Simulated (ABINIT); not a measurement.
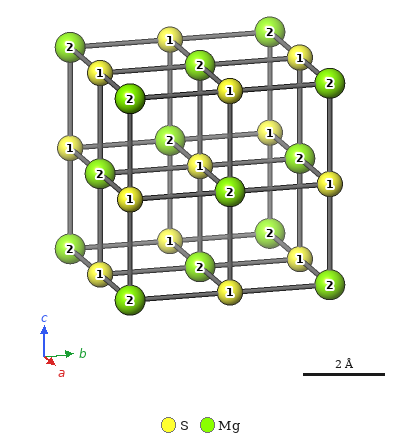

Fig. 1: The input geometry (ball-and-stick view of the cell 4 times as large as that of the calculation, set on its symmetry axes, seen slightly off an axis; atoms are numbered from 1 in the order of the input). An atom can appear more than once, as a periodic image. Near neighbours in the periodic cell (some may lie outside the picture): S has 6 Mg at 2.60 Å; Mg has 6 S at 2.60 Å.

Run report: MgS, Bethe–Salpeter calculation (part 1 of 2)

- system: MgS (Fm-3m, 2 atoms in the cell)
- method: Kohn-Sham DFT of a periodic cell, PBE, PseudoDojo NC SR PBE v0.4.1 standard, BSE, no spin polarisation (ABINIT 10.8.3)

The structure derives from an entry of the Crystallography Open Database.

## The input
```
# Datasets
ndtset 3

# Pseudopotentials
pp_dirpath "./"
pseudos "S.upf, Mg.upf"

# Structure
acell 3*1.0
rprim
     0.0000000000     4.9164059721     4.9164059721
     4.9164059721     0.0000000000     4.9164059721
     4.9164059721     4.9164059721     0.0000000000
ntypat 2
znucl 16 12
natom 2
typat 1 2
xred
            1/2            1/2            1/2
            0.0            0.0            0.0

# Plane-wave basis
ecut 40.0

# k points
kptopt 1
ngkpt 5 5 5
nshiftk 1
shiftk 0.11 0.21 0.31
chksymbreak 0
istwfk *1

# Exchange and correlation
ixc 11

# Bands and occupations
occopt 1

# SCF cycle
nstep 80
diemac 6.0

# Output
iomode 3
prteig 0
prtebands 0

# Dataset 1: ground state
nband1 8
tolvrs1 1.0e-12
prtden1 1
prtwf1 0
ngkpt1 5 5 5
nshiftk1 1
shiftk1 0.0 0.0 0.0

# Dataset 2: empty bands at fixed density
iscf2 -2
getden2 1
nband2 16
nbdbuf2 4
tolwfr2 1.0e-12
nstep2 120
prtden2 0

# Dataset 3: Bethe-Salpeter equation, Tamm-Dancoff
optdriver3 99
getwfk3 2
getden3 1
bs_calctype3 1
mbpt_sciss3 0.0 eV
bs_exchange_term3 1
bs_coulomb_term3 21
mdf_epsinf3 5.46
bs_coupling3 0
bs_algorithm3 2
bs_haydock_niter3 200
bs_haydock_tol3 0.02 0.0
bs_loband3 6
nband3 10
ecutwfn3 25.0
ecuteps3 2.0
bs_freq_mesh3 0.0 12.0 0.05 eV
zcut3 0.3 eV
inclvkb3 2
```

Machine: 1 thread of AMD EPYC (Zen 3), 128 GiB of memory available, shared host.

Command:
```bash
abinit run.abi > log 2>&1
```

## Log
```
.Version 10.8.3 of ABINIT
 DATASET    1 : space group Fm -3 m (#225); Bravais cF (face-center cubic)
================================================================================
 Values of the parameters that define the memory need for DATASET  1.
     intxc =       0    ionmov =       0      iscf =       7    lmnmax =       6
     lnmax =       6     mgfft =      40  mpssoang =       3    mqgrid =    3001
     natom =       2  nloc_mem =       1    nspden =       1   nspinor =       1
    nsppol =       1      nsym =      48    n1xccc =    2501    ntypat =       2
    occopt =       1   xclevel =       2
       mpw =        2881          nfft =       64000          nkpt =          10
================================================================================
================================================================================

 DATASET    2 : space group Fm -3 m (#225); Bravais cF (face-center cubic)
================================================================================
 Values of the parameters that define the memory need for DATASET  2.
     intxc =       0    ionmov =       0      iscf =      -2    lmnmax =       6
     lnmax =       6     mgfft =      40  mpssoang =       3    mqgrid =    3001
     natom =       2  nloc_mem =       1    nspden =       1   nspinor =       1
    nsppol =       1      nsym =      48    n1xccc =    2501    ntypat =       2
    occopt =       1   xclevel =       2
       mpw =        2883          nfft =       64000          nkpt =         125
================================================================================
================================================================================

 DATASET    3 : space group Fm -3 m (#225); Bravais cF (face-center cubic)
================================================================================
 Values of the parameters that define the memory need for DATASET  3.
     intxc =       0    ionmov =       0      iscf =       7    lmnmax =       6
     lnmax =       6     mgfft =      32  mpssoang =       3    mqgrid =    3001
     natom =       2  nloc_mem =       1    nspden =       1   nspinor =       1
    nsppol =       1      nsym =      48    n1xccc =    2501    ntypat =       2
    occopt =       1   xclevel =       2
       mpw =        1428          nfft =       32768          nkpt =         125
================================================================================
================================================================================

--------------------------------------------------------------------------------
------------- Echo of variables that govern the present computation ------------
--------------------------------------------------------------------------------
 -outvars: echo values of preprocessed input variables --------
            acell      1.0000000000E+00  1.0000000000E+00  1.0000000000E+00 Bohr
              amu      3.20660000E+01  2.43050000E+01
  bs_coulomb_term1         11
  bs_coulomb_term2         11
  bs_coulomb_term3         21
     bs_freq_mesh1     0.00000000E+00  0.00000000E+00  3.67493222E-04 Hartree
     bs_freq_mesh2     0.00000000E+00  0.00000000E+00  3.67493222E-04 Hartree
     bs_freq_mesh3     0.00000000E+00  4.40991866E-01  1.83746611E-03 Hartree
 bs_haydock_niter1        100
 bs_haydock_niter2        100
 bs_haydock_niter3        200
        bs_loband1          0
        bs_loband2          0
        bs_loband3          6
      chksymbreak           0
           diemac      6.00000000E+00
             ecut1     4.00000000E+01 Hartree
             ecut2     4.00000000E+01 Hartree
             ecut3     2.50000000E+01 Hartree
          ecuteps1     0.00000000E+00 Hartree
          ecuteps2     0.00000000E+00 Hartree
          ecuteps3     2.00000000E+00 Hartree
          ecutwfn1     0.00000000E+00 Hartree
          ecutwfn2     0.00000000E+00 Hartree
          ecutwfn3     2.50000000E+01 Hartree
           getden1          0
           getden2          1
           getden3          1
           getwfk1          0
           getwfk2          0
           getwfk3          2
             iscf1          7
             iscf2         -2
             iscf3          7
              ixc          11
           jdtset        1    2    3
                       outvar_i_n : Printing only first  50 k-points.
         kptrlatt        5    0    0      0    5    0      0    0    5
          kptrlen      3.47642400E+01
       mdf_epsinf1     0.00000000E+00
       mdf_epsinf2     0.00000000E+00
       mdf_epsinf3     5.46000000E+00
            natom           2
            nband1          8
            nband2         16
            nband3         10
           nbdbuf1          0
           nbdbuf2          4
           nbdbuf3          0
           ndtset           3
            ngfft1         40      40      40
            ngfft2         40      40      40
            ngfft3         32      32      32
             nkpt1         10
             nkpt2        125
             nkpt3        125
           npweps1          0
           npweps2          0
           npweps3         27
            nstep1         80
            nstep2        120
            nstep3         80
             nsym          48
           ntypat           2
        optdriver1          0
        optdriver2          0
        optdriver3         99
           prtden1          1
           prtden2          0
           prtden3          1
        prtebands           0
           prteig           0
            prtwf1          0
            prtwf2          1
            prtwf3          1
            rprim      0.0000000000E+00  4.9164059721E+00  4.9164059721E+00
                       4.9164059721E+00  0.0000000000E+00  4.9164059721E+00
                       4.9164059721E+00  4.9164059721E+00  0.0000000000E+00
           shiftk1     0.00000000E+00  0.00000000E+00  0.00000000E+00
           shiftk2     1.10000000E-01  2.10000000E-01  3.10000000E-01
           shiftk3     1.10000000E-01  2.10000000E-01  3.10000000E-01
          spgroup         225
           tolvrs1     1.00000000E-12
           tolvrs2     0.00000000E+00
           tolvrs3     0.00000000E+00
           tolwfr1     0.00000000E+00
           tolwfr2     1.00000000E-12
           tolwfr3     0.00000000E+00
            typat      1  2
                       outvars : Printing only first  50 k-points.
           xangst      2.6016499982E+00  2.6016499982E+00  2.6016499982E+00
                       0.0000000000E+00  0.0000000000E+00  0.0000000000E+00
            xcart      4.9164059721E+00  4.9164059721E+00  4.9164059721E+00
                       0.0000000000E+00  0.0000000000E+00  0.0000000000E+00
             xred      5.0000000000E-01  5.0000000000E-01  5.0000000000E-01
                       0.0000000000E+00  0.0000000000E+00  0.0000000000E+00
             zcut1     3.67493260E-03 Hartree
             zcut2     3.67493260E-03 Hartree
             zcut3     1.10247967E-02 Hartree
            znucl       16.00000   12.00000

================================================================================

 chkinp: Checking input parameters for consistency, jdtset=   1.

 chkinp: Checking input parameters for consistency, jdtset=   2.

 chkinp: Checking input parameters for consistency, jdtset=   3.

================================================================================
== DATASET  1 ==================================================================

--- !DatasetInfo
iteration_state: {dtset: 1, }
dimensions: {natom: 2, nkpt: 10, mband: 8, nsppol: 1, nspinor: 1, nspden: 1, mpw: 2881, }
cutoff_energies: {ecut:  40.0, pawecutdg:  -1.0, }
electrons: {nelect:   1.60000000E+01, charge:   0.00000000E+00, occopt:   1.00000000E+00, tsmear:   1.00000000E-02, }
meta: {optdriver: 0, ionmov: 0, optcell: 0, iscf: 7, paral_kgb: 0, }
...

 Exchange-correlation functional for the present dataset will be:
  GGA: Perdew-Burke-Ernzerhof functional - ixc=11
  J.P.Perdew, K.Burke, M.Ernzerhof, PRL 77, 3865 (1996)

 Real(R)+Recip(G) space primitive vectors, cartesian coordinates (Bohr,Bohr^-1):
 R(1)=  0.0000000  4.9164060  4.9164060  G(1)= -0.1017003  0.1017003  0.1017003
 R(2)=  4.9164060  0.0000000  4.9164060  G(2)=  0.1017003 -0.1017003  0.1017003
 R(3)=  4.9164060  4.9164060  0.0000000  G(3)=  0.1017003  0.1017003 -0.1017003
 Unit cell volume ucvol=  2.3766937E+02 bohr^3
 Angles (23,13,12)=  6.00000000E+01  6.00000000E+01  6.00000000E+01 degrees

 getcut: wavevector=  0.0000  0.0000  0.0000  ngfft=  40  40  40
         ecut(hartree)=     40.000   => boxcut(ratio)=   2.02070

--- Pseudopotential description ------------------------------------------------
- pspini: atom type   1  psp file is ./S.upf
  16.00000   6.00000  171031                  znucl, zion, pspdat
12 -101130 2 -1 1146                          pspcod,pspxc,lmax,lloc,mmax
     nproj     2     2     2

- pspini: atom type   2  psp file is ./Mg.upf
  12.00000  10.00000  171031                  znucl, zion, pspdat
12 -101130 1 -1 1510                          pspcod,pspxc,lmax,lloc,mmax
     nproj     2     2     0

   2.91954374E+02                                ecore*ucvol(ha*bohr**3)
--------------------------------------------------------------------------------

================================================================================

--- !BeginCycle
iteration_state: {dtset: 1, }
solver: {iscf: 7, nstep: 80, nline: 4, wfoptalg: 0, }
tolerances: {tolvrs: 1.00E-12, }
...

     iter   Etot(hartree)      deltaE(h)  residm     vres2
 ETOT  1  -70.485246059987    -7.049E+01 2.742E-01 1.361E+02
 ETOT  2  -70.536014959276    -5.077E-02 1.063E-05 1.610E+01
 ETOT  3  -70.538040541298    -2.026E-03 1.951E-05 1.651E-01
 ETOT  4  -70.538049403392    -8.862E-06 5.989E-08 2.772E-03
 ETOT  5  -70.538049596062    -1.927E-07 7.498E-09 3.087E-04
 ETOT  6  -70.538049656801    -6.074E-08 1.185E-09 2.822E-06
 ETOT  7  -70.538049657220    -4.192E-10 6.080E-12 5.831E-08
 ETOT  8  -70.538049657222    -1.350E-12 3.406E-14 2.570E-10
 ETOT  9  -70.538049657226    -4.789E-12 1.320E-16 5.818E-13

 At SCF step    9       vres2   =  5.82E-13 < tolvrs=  1.00E-12 =>converged.

 Cartesian components of stress tensor (hartree/bohr^3)
  sigma(1 1)= -4.07981527E-05  sigma(3 2)=  0.00000000E+00
  sigma(2 2)= -4.07981527E-05  sigma(3 1)=  0.00000000E+00
  sigma(3 3)= -4.07981527E-05  sigma(2 1)=  0.00000000E+00

--- !ResultsGS
iteration_state: {dtset: 1, }
comment   : Summary of ground state results
lattice_vectors:
- [  0.0000000,   4.9164060,   4.9164060, ]
- [  4.9164060,   0.0000000,   4.9164060, ]
- [  4.9164060,   4.9164060,   0.0000000, ]
lattice_lengths: [   6.95285,    6.95285,    6.95285, ]
lattice_angles: [ 60.000,  60.000,  60.000, ] # degrees, (23, 13, 12)
lattice_volume:   2.3766937E+02
convergence: {deltae: -4.789E-12, res2:  5.818E-13, residm:  1.320E-16, diffor: null, }
etotal    :  -7.05380497E+01
entropy   :   0.00000000E+00
fermie    :   1.57467180E-01
cartesian_stress_tensor: # hartree/bohr^3
- [ -4.07981527E-05,   0.00000000E+00,   0.00000000E+00, ]
- [  0.00000000E+00,  -4.07981527E-05,   0.00000000E+00, ]
- [  0.00000000E+00,   0.00000000E+00,  -4.07981527E-05, ]
pressure_GPa:   1.2003E+00
xred      :
- [  5.0000E-01,   5.0000E-01,   5.0000E-01,  S]
- [  0.0000E+00,   0.0000E+00,   0.0000E+00, Mg]
cartesian_forces: # hartree/bohr
- [ -0.00000000E+00,  -0.00000000E+00,  -0.00000000E+00, ]
- [ -0.00000000E+00,  -0.00000000E+00,  -0.00000000E+00, ]
force_length_stats: {min:   0.00000000E+00, max:   0.00000000E+00, mean:   0.00000000E+00, }
...

 Integrated electronic density in atomic spheres:
 ------------------------------------------------
 Atom  Sphere_radius  Integrated_density
    1        2.00000          3.96769774
    2        2.00000          8.26206945
================================================================================

 ----iterations are completed or convergence reached----
```
